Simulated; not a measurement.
# Rb (Im-3m, 1 atom in the cell): from the cell to its phonons, part 2 of 2

Task: relax Rb (Im-3m, 1 atom in the cell), then find its harmonic phonons.

DFT PBEsol, scalar-relativistic, plane waves, PAW.

So far. Step 3 (Tight relaxation): The forces vanish by symmetry and the pressure is 0.001 GPa, within the tolerances set. The cell now holds 86.38 Å³/atom. The relaxed cell has a = 5.569 Å (conventional setting).

The database entry behind the starting cell lists a temperature near 78 K, so it need not match the best structure at ambient conditions.

### 4. The dispersion

Stability and thermal properties need the whole zone. Linear response on a 4×4×4 q mesh gives force constants as far as a supercell of that size would.

File input.yaml:

```yaml
crystal:
  lattice:
    - [-2.7847293308, 2.7847293308, 2.7847293308]
    - [2.7847293308, -2.7847293308, 2.7847293308]
    - [2.7847293308, 2.7847293308, -2.7847293308]
  atoms:
    - { symbol: Rb, position: [0.0, 0.0, 0.0] }
kpoints:
  mp_grid: { grid: [12, 12, 12] }
hamiltonian:
  xc: pbesol
scf:
  occupations: { method: methfessel_paxton, width: 0.15 }
output:
  eigenvalues: true
phonons:
  method: dfpt
  qmesh: [4, 4, 4]
  temperatures: { t_max: 1000, t_step: 50 }
  qpath:
    path:
      - [[0.0, 0.0, 0.0], [0.5, -0.5, 0.5], [0.0, 0.0, 0.5], [0.0, 0.0, 0.0], [0.25, 0.25, 0.25], [0.5, -0.5, 0.5]]
      - [[0.25, 0.25, 0.25], [0.0, 0.0, 0.5]]
    npoints: 10
```

Command:

```console
> dft run input.yaml --threads 4 --pin off --max-ram 7168MiB --backend cpu --events-out ev --progress --plain --runs-dir out
```

Numbers of over 12 decimals in the logs are rounded to 6 here.

The program printed:

```text
[...]
Crystal: 1 atoms, lattice volume = 86.379 Å³
Basis set: ecut = 420 eV, 1721 PW (Γ), exchange–correlation on 72×72×72 points (8 copies of the dense FFT grid, shifted against one another)
Bands: 9, of which v1, the nominal top of the filled ones, is band 5 counted from 1 (4 counted from 0)
Symmetry: 48 space group operations
k-points: 72 of 1728
[...]
SCF iter   1: F=—  HF=-3216.990621 eV  |F-HF|=—  |Δ(HF+E_count)|=         —  Δρ=6.28e-4  dr2=1.28e-4  ethr=1.77e-3  ⟨swp⟩=7.2  Hψ=5318  notcnv=0
[...]
SCF iter   9: F=-3216.991299 eV  HF=-3216.991299 eV  |F-HF|=0.00e0  |Δ(HF+E_count)|=  1.14e-11  S|Δr|=    0.00e0  Δρ=1.74e-8  dr2=3.55e-13  ethr=1.00e-12  ⟨swp⟩=5.0  Hψ=3083  notcnv=0
SCF 1 converged in 9 iterations: F = -3216.991299 eV  dr2 = 3.55e-13
[...]
NSCF: frozen V_eff on 72 k-points
[...]
DFPT response loops at q = (0, 0, 0) (fractional): preconditioner auto → Kerker (q_TF=auto, 1.872 Å⁻¹) (partly filled bands, converged f_vac=0.000); β = 1.00, the filter's whole step (`scf.mixing.beta` (0.50) is not read by the response loops under this deck's `scf.mixing.preconditioner`; to damp them name `kerker` or `kerker_dos`, under which they read `scf.mixing.beta`, and type it under 1.00, their step now; both keys bind the ground state too); Broyden in place of MSR1
[...]
SCF converged after 9 iterations
[...]
Free energy (F): -3216.991299 eV
[...]
Internal energy: -3216.990175 eV  (E = F + TS)
E sigma→0 (E₀):  -3216.991018 eV
Entropy (-TS):   -0.001124 eV (-1.124 meV/atom)
Fermi energy:    2.085429 eV
[...]
--- Band table (eV; the first three rows and the last of 72) ---
[...]
--- Phonons (Γ-DFPT): 1 representative perturbation + reference (Σ response iterations 3) ---
  ASR residual: 1.102e-5 → 0.000e0 eV/Å²; symmetrization residual: 2.220e-16 eV/Å²
  ASR residual per site (eV/Å²): 1.10e-5
  Γ frequencies (cm⁻¹): 0.00 0.00 0.00
--- Phonons (arbitrary-q DFPT): 8 irreducible q on the 4×4×4 mesh ---
  q = [0.0000, 0.0000, 0.0000] (star 1, of the zone-centre solve; hermiticity 4.46e-12, symmetrization 2.01e-11): -0.00 -0.00 -0.00
  q = [0.0000, 0.0000, 0.2500] (star 12, 2 solved perturbations in 1446 linear systems a pass and spin channel, the states on 936 of 1728 k-point pairs; hermiticity 1.06e-12, symmetrization 1.21e-12): 6.64 21.65 33.96
[...]
q = [0.2500, 0.2500, 0.2500] (star 2, 1 solved perturbation on 262 of 1728 k-point pairs; hermiticity 7.80e-13, symmetrization 1.67e-12): 36.92 36.92 36.92
[...]
sum rule: each row above includes the acoustic sum rule's correction from the zone centre's row sums; it moved no ω² by more than (0.19 cm⁻¹)²
  mesh force constants: q→R imaginary residual 0.00e0; ASR residual 1.102e-5 → 0.000e0 eV/Å²; symmetrization residual 2.220e-16 eV/Å²
  interpolated dispersion: 62 rows × 3 modes
  density of states and harmonic sums: on the 16×16×16 q-mesh, interpolated from the force constants of a 4×4×4 supercell (no non-analytic term)
  largest difference from the sums on the solved wave vectors: F 9.53e-3 eV, S 1.35e-5 and C_V 3.98e-6 eV/K
  zero-point energy: 0.005874 eV/cell   skipped modes (ω ≤ 0): 3   left out of the sums: 2.44e-4 of the cell's modes: C_V's classical limit lies that fraction below 3 k_B per atom; for a crystal, a wire or a layer, F and S can be off by more, and a phonons.interpolated_qmesh denser along its periods is the remedy for the sampling
```

Run time: 89 s. Hardware: 4 threads of Arm Neoverse V2, shared host; peak memory 2.6 GiB; 5.7 min of CPU time.

This step gave:

```
sum-rule residual before enforcement                    : 1.10e-5 eV/Å²
lowest frequency on the path                            : 0 cm⁻¹
highest frequency on the path or at a solved wavevector : 49.43 cm⁻¹
mean frequency                                          : 31.6 cm⁻¹
Debye temperature (second moment)                       : 63 K
logarithmic mean frequency                              : 28.8 cm⁻¹
lowest mode on the q mesh (acoustic modes at Γ apart)   : 6.64 cm⁻¹
zero-point energy per atom                              : 5.87 meV
heat capacity at 300 K                                  : 24.88 J/(mol atoms K)
vibrational entropy at 300 K                            : 74.3 J/(mol atoms K)
```

Frequencies (cm⁻¹) solved at each irreducible wavevector; negative means imaginary. Frequencies by wavevector, by row:

```csv
q in reciprocal lattice units,star,mode 1,mode 2,mode 3
0 0 0,1,0,0,0
0 0 0.25,12,6.6,21.6,34
0 0 -0.5,6,8.8,30.7,49.4
0 0.25 0.25,24,18.5,34.4,45.3
0.25 0.25 0.25,2,36.9,36.9,36.9
0.25 0.25 -0.25,6,31.4,31.4,34.8
0.25 -0.5 -0.5,12,31.8,39.1,47.6
-0.5 -0.5 -0.5,1,46,46,46
```

Interpolated from a 4×4×4 q mesh. Phonon branches along the path, in cm⁻¹:

```csv
point,branch 1,branch 2,branch 3
Γ,0,0,0
H,46,46,46
N,9,31,49
Γ,0,0,0
P,37,37,37
H,46,46,46
jump to P,37,37,37
N,9,31,49
```

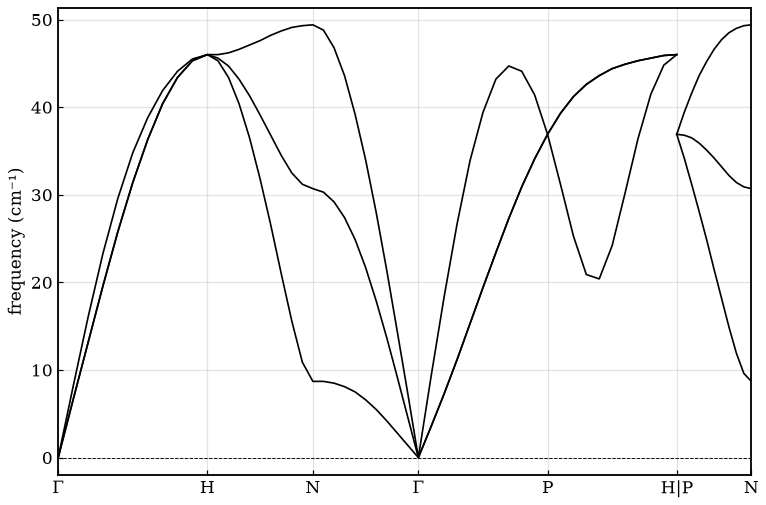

Phonon branches along the path.

The phonon density of states has structure finer than the step of the table below, so its rows give means over 5 cm⁻¹, whole bins alone (the curve runs from 0.5 to 49.5 cm⁻¹). Peaks (cm⁻¹: height): 19.5: 0.0810, 45.5: 0.185.

Tetrahedra on a 16×16×16 mesh, mean over bins of 1 cm-1. Interpolated from a 4×4×4 q mesh. Phonon density of states against wavenumber; means over each step:

```csv
wavenumber (cm⁻¹),phonon density of states (1/cm⁻¹/cell)
5,0.00500
10,0.0311
15,0.0541
20,0.0716
25,0.0576
30,0.0763
35,0.0823
40,0.0713
45,0.129
```

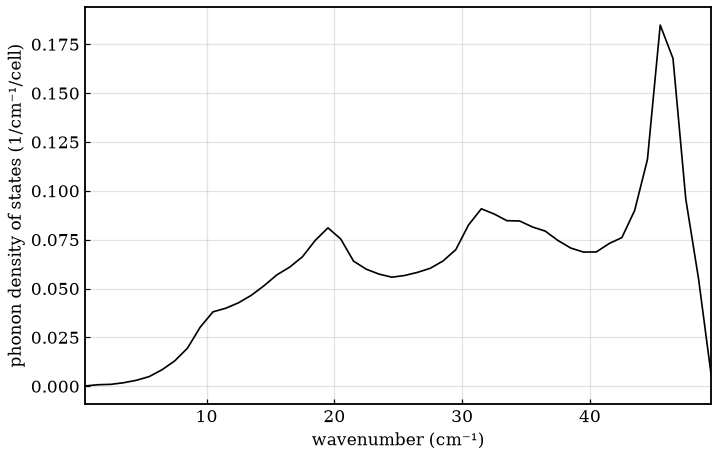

Phonon density of states, plotted against wavenumber.

Second derivatives of the energy by pair, one row for each kind of neighbour of each atom listed. Each entry sums the pair over the periodic images of the supercell that the q mesh stands for, and in a polar crystal it holds the long-range dipole part too. Force constants by pair, by row:

```csv
atom,neighbour,distance (Å),third of the trace (eV/Å²),along the pair's line (eV/Å²)
Rb1,itself,0,0.3569,–
Rb1,Rb,4.823,-0.0412,-0.1351
Rb1,Rb,5.569,-0.0084,-0.0217
```

Harmonic thermodynamic functions per atom, from the density of states. Interpolated from a 4×4×4 q mesh. Thermodynamic functions, by row:

```csv
T (K),F_vib (meV/atom),S (J/mol-atom/K),C_V (J/mol-atom/K)
0,5.87,0,0
50,-1.91,30.54,23.1
100,-22.49,47.12,24.46
200,-81.18,64.22,24.82
300,-153.3,74.3,24.88
400,-234.2,81.46,24.91
500,-321.6,87.02,24.92
600,-414.2,91.56,24.92
700,-511.2,95.41,24.93
800,-611.8,98.74,24.93
900,-715.7,101.7,24.93
1000,-822.5,104.3,24.93
```

Harmonic mean-square displacement, third of the trace. Interpolated from a 4×4×4 q mesh. Mean square displacements, by row:

```csv
T (K),Rb1 U_eq (Å²)
0,0.00782
100,0.06688
300,0.1994
600,0.3986
```

Symmetry leaves 8 wavevectors to solve. The lowest mode among them, the acoustic zeros apart, lies at q = (0, 0, 0.25) and is real, 6.6 cm⁻¹.

### 5. The same by displaced supercells

Finite displacements in a 2×2×2 supercell give force constants from forces alone. They are exact at the wavevectors that the supercell holds, where they check the linear-response result.

Edit input.yaml of step 4 so:

```diff
@@ -16,4 +16,4 @@
 phonons:
-  method: dfpt
-  qmesh: [4, 4, 4]
+  method: fd
+  supercell: [2, 2, 2]
   temperatures: { t_max: 1000, t_step: 50 }
```

The program printed:

```text
[...]
Crystal: 8 atoms, lattice volume = 691.033 Å³
Basis set: ecut = 420 eV, 13571 PW (Γ), exchange–correlation on 144×144×144 points (8 copies of the dense FFT grid, shifted against one another)
Bands: 52, of which v1, the nominal top of the filled ones, is band 36 counted from 1 (35 counted from 0)
Symmetry: 384 space group operations
k-points: 16 of 216
[...]
SCF iter   1: F=—  HF=-25735.930390 eV  |F-HF|=—  |Δ(HF+E_count)|=         —  Δρ=5.96e-8  dr2=2.77e-11  ethr=1.00e-12  ⟨swp⟩=3.0  Hψ=2078  notcnv=0
[...]
SCF iter   2: F=-25735.930390 eV  HF=-25735.930390 eV  |F-HF|=1.46e-11  |Δ(HF+E_count)|=  1.09e-11  S|Δr|=    0.00e0  Δρ=3.48e-8  dr2=1.10e-11  ethr=1.00e-12  ⟨swp⟩=3.5  Hψ=1982  notcnv=0
SCF 1 converged in 2 iterations: F = -25735.930390 eV  dr2 = 1.10e-11
[...]
Symmetry: 8 space group operations
k-points: 30 of 216 (time reversal used)
[...]
SCF iter   6: F=-25735.930389 eV  HF=-25735.930389 eV  |F-HF|=0.00e0  |Δ(HF+E_count)|=  1.82e-11  S|Δr|=    0.00e0  Δρ=1.34e-8  dr2=4.66e-12  ethr=1.00e-12  ⟨swp⟩=6.8  Hψ=6321  notcnv=0
SCF 2 converged in 6 iterations: F = -25735.930389 eV  dr2 = 4.66e-12
[...]
SCF converged after 2 iterations
[...]
Free energy (F): -25735.930390 eV
[...]
Internal energy: -25735.921399 eV  (E = F + TS)
E sigma→0 (E₀):  -25735.928142 eV
Entropy (-TS):   -0.008991 eV (-1.124 meV/atom)
Fermi energy:    2.085428 eV
[...]
--- Band table (eV; the first three rows and the last of 16) ---
  k-point 0: bands = [... 32 lower, 0.0492, 2.3186, 2.3186, 2.3186, 2.3186, 2.3186, 2.3186, 2.9133, ... 12 higher]
  k-point 1: bands = [... 32 lower, 0.1354, 1.8954, 2.2335, 2.2335, 2.2335, 2.2335, 2.4086, 2.9296, ... 12 higher]
  k-point 2: bands = [... 32 lower, 0.3881, 1.3096, 2.1198, 2.1198, 2.1198, 2.1198, 2.6637, 2.9795, ... 12 higher]
  k-point 15: bands = [... 32 lower, 1.4704, 1.4704, 1.4704, 1.4704, 1.4704, 1.4704, 3.4092, 3.4092, ... 12 higher]
--- Phonons: 1 displaced member + reference (amplitude 0.0025 Å, Σ member SCF iterations 6) ---
  symmetry images taken by strict's conditions (phonons.symmetry_images: auto; settled by no image being taken that strict refuses)
  ASR residual: 5.217e-5 → 0.000e0 eV/Å²; symmetrization residual: 3.331e-16 eV/Å²
  largest component of a force at the reference: 1.2e-29 eV/Å
  ASR residual per site (eV/Å²): 5.22e-5
  Γ frequencies (cm⁻¹): 0.00 0.00 0.00
[...]
```

It took 16 s on 4 threads; peak memory 1.7 GiB; 64 s of CPU time.

Numbers from this step:

```yaml
atoms_in_the_supercell: 8
sum_rule_residual_before_enforcement: 5.22e-5 eV/Å²
highest_frequency_on_the_path_or_at_a_solved_wavevector: 49.4 cm⁻¹
```

Interpolated from a 2×2×2 supercell. The phonon branches at the labelled points (cm⁻¹):

```csv
point,branch 1,branch 2,branch 3
Γ,0,0,0
H,46,46,46
N,9,31,49
Γ,0,0,0
P,35,35,35
H,46,46,46
jump to P,35,35,35
N,9,31,49
```

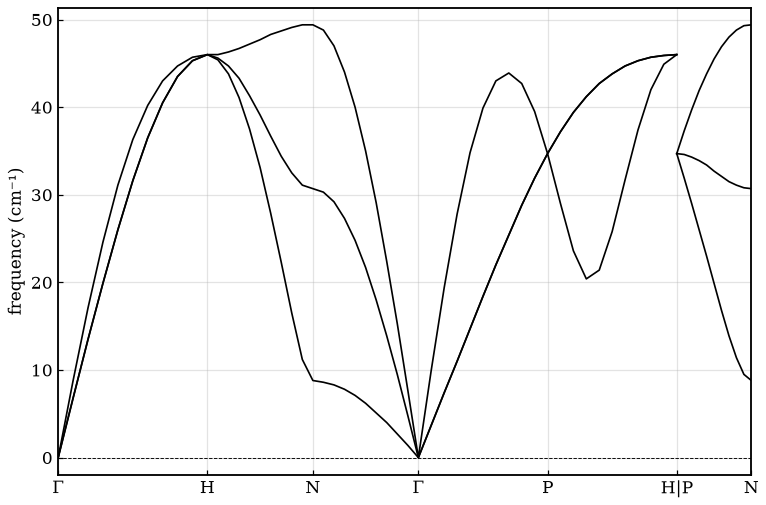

Phonon branches along the path.

Tetrahedra on a 16×16×16 mesh, mean over bins of 1 cm-1. Interpolated from a 2×2×2 supercell. Phonon density of states against wavenumber; read off at these points:

```csv
wavenumber (cm⁻¹),phonon density of states (1/cm⁻¹/cell)
0.5,1.5e-4
3.5,0.00177
6.5,0.00879
9.5,0.0316
12.5,0.0425
14.5,0.0514
17.5,0.0645
19.5,0.0765
20.5,0.0760
23.5,0.0575
26.5,0.0598
29.5,0.0742
31.5,0.0980
32.5,0.0920
35.5,0.0741
37.5,0.0669
40.5,0.0705
43.5,0.108
45.5,0.168
46.5,0.158
49.5,0.00445
```

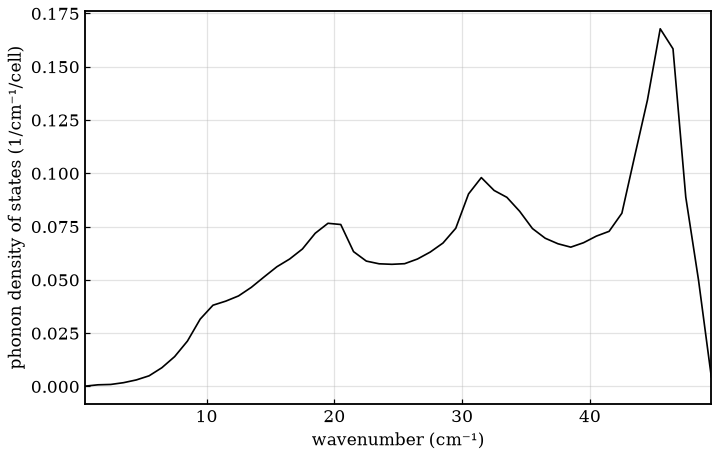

Phonon density of states against wavenumber.

The highest branch reaches 49.4 cm⁻¹ on this path, between H and N. No branch goes imaginary on this path.

### 6. Outcome

| Property | Result |
| --- | --- |
| space group after relaxation (within 0.01 Å) | Im-3m |
| volume per atom | 86.4 Å³ |
| electronic character | no gap on this mesh |
| lowest mode on the q mesh (acoustic modes at Γ apart) | 6.6 cm⁻¹ |
| highest frequency on the path or at a solved wavevector | 49.4 cm⁻¹ |
| zero-point energy per atom | 5.87 meV |
| heat capacity at 300 K | 24.9 J/(mol atoms K) |
| vibrational entropy at 300 K | 74.3 J/(mol atoms K) |
| Debye temperature (second moment) | 63 K |
| imaginary modes on the 4×4×4 q mesh | none |

In words: The structure is a minimum as far as tested: no mode is imaginary at the 8 irreducible wavevectors of the 4×4×4 mesh, and the softest away from the acoustic zeros lies at 7 cm⁻¹. With no gap, or one that is small against the smearing, the frequencies hang on the k mesh and the smearing, most of all near Kohn anomalies. These are harmonic frequencies at zero temperature: anharmonic shifts, linewidths and thermal expansion are left out.

[Logs are printed without paths, hosts, clocks, repeated set-up lines and the standing remarks that a program may print on its own settings, such as how far it seeks lower states.]

[Hosts, paths, dates, database ids (printed as entryN), source tags and the programs' standing remarks are cut or masked in the printed files.]
